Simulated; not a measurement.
# Which band structure is which?

PdTe₂ and PtTe₂ in single layers of one structure, both from a PBE calculation by the program. They differ in one element alone, Pd and Pt, which stand in one column of the periodic table. Each panel has its zero at its own valence-band top.

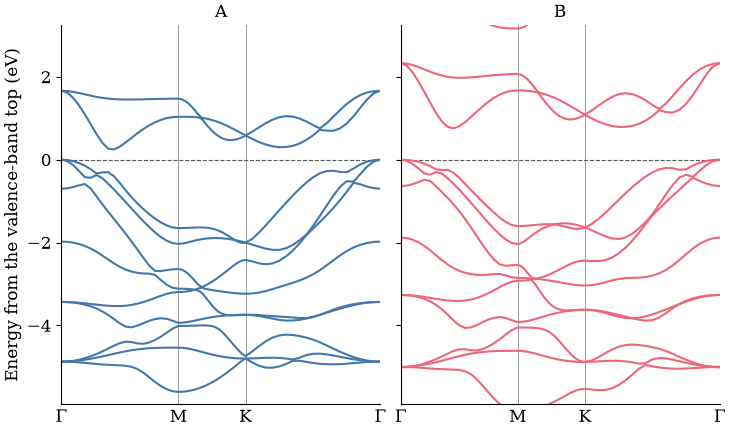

**Which panel shows which compound? The gap rises down the column in these runs.**

A is PdTe₂ and B is PtTe₂.

```
compound  a (Å)  gap on the path (eV)      kind  valence top                               conduction bottom
   PdTe₂   4.02                  0.25  indirect            Γ  between Γ and M (about 45 % of the way from Γ)
   PtTe₂   4.02                  0.76  indirect            Γ  between Γ and M (about 45 % of the way from Γ)
```

Both gaps are indirect on this path. Spin–orbit coupling is left out, which matters most for the heaviest of them.

Measured cost of the runs behind these results (SCF and bands, PBE, 3 atoms, k-mesh 8×8×1, cutoff 420 eV), on shared hosts:

| formula | hardware | wall time |
| --- | --- | --- |
| Te2Pd | 4 threads of Intel Xeon Platinum 8259CL at 2.50GHz (Skylake/Cascade Lake) | 4.4 s |
| Te2Pt | 4 threads of Intel Xeon 6975P-C (Granite Rapids) | 3.1 s |
